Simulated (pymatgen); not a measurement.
# BaIn₄: X-ray and neutron lines compared

BaIn₄, tetragonal, space group I4/mmm (No. 139); a = 5.030 Å and c = 12.068 Å (computed by DFT). Both patterns were computed from this one structure by kinematic theory, for Co Kα radiation (1.7903 Å) and neutrons of 2.0775 Å (nuclear scattering alone). The axis Q = 4π sin θ/λ doesn’t depend on the wavelength, so lines of the same planes stand at the same place.

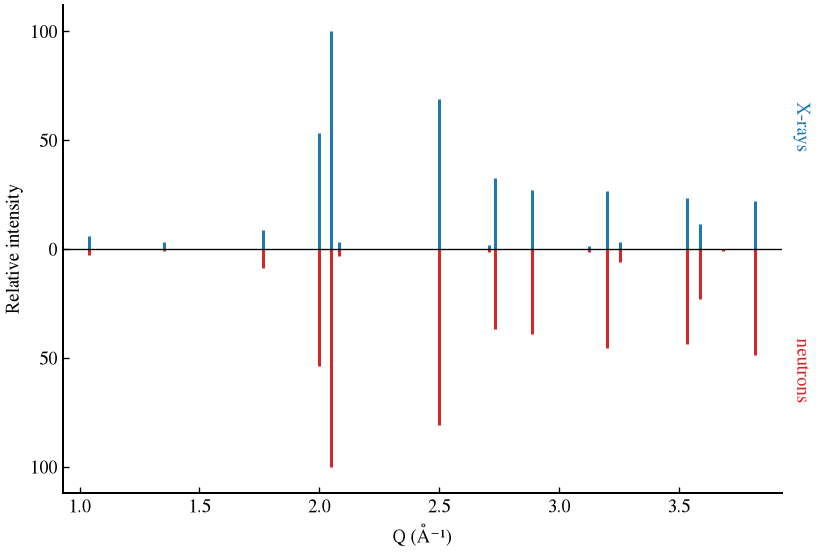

(112), at d = 3.064 Å, is the strongest line with both in the range shown. (215) goes from 22 % with X-rays to 49 % with neutrons. X-rays scatter from electrons, so Ba with 56 of them outweighs In with 49, and the atoms' scattering falls off towards high Q. Neutrons scatter from nuclei, without such a fall-off, and with scattering lengths that have nothing to do with the number of electrons: 5.1 fm for Ba and 4.1 fm for In. The X-ray pattern was computed with the atoms at rest, the neutron pattern with a B factor of 0.4 Å². Both patterns are scaled to their strongest line in the range shown; lines under about 1 % are missing. Whether BaIn₄ takes this structure at room conditions isn't tested here.

Measured cost of the runs behind these results (pymatgen, BaIn4), all on 1 thread of AMD EPYC 9R45 (Zen 5), shared host:

| run | wall time |
| --- | --- |
| X-ray powder pattern | 1.1 s |
| neutron powder pattern | 1.2 s |
